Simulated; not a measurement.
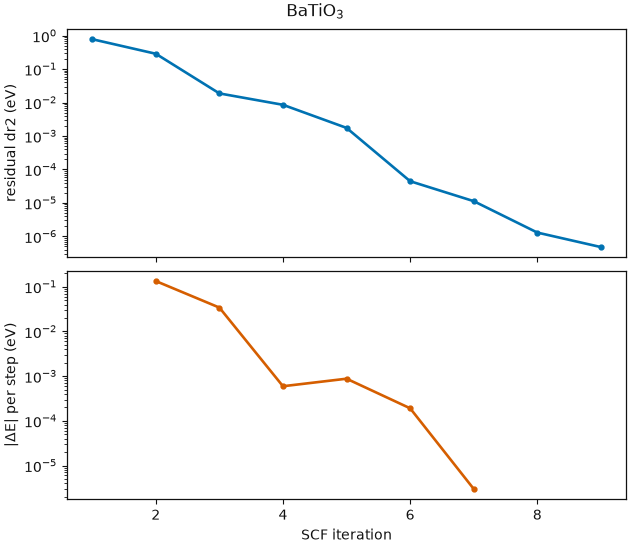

The plot shows the SCF iterations of a calculation: density residual dr2, step-to-step change of the Harris–Foulkes energy. Energy differences below 3 × 10⁻⁶ eV aren't drawn. The starting density is a sum of atomic densities corrected by a trained network.

- system: BaTiO₃ (P1, 5 atoms in the cell)
- method: DFT r2SCAN, scalar-relativistic, plane waves, PAW; cutoff 500 eV, 6×6×6 k-mesh, Gaussian smearing of 0.05 eV

**How did this run end?**

It was still iterating, at step 9, when the time limit ended it. The residual is still falling at the last step (down to 5 × 10⁻⁷). From the first spectrum the program read the system as an insulator and chose the Resta preconditioner.

**What is the residual at the start and at the end?**

It starts near 0.8 and ends near 5 × 10⁻⁷ eV.

Timing: the r2SCAN single point behind this (5 atoms in its input) was stopped at its time limit after 1.7 min of wall time on one thread of AMD EPYC (Zen 3), with a peak memory of 0.53 GiB. The host was shared, so the time is rough. The program was a development build.
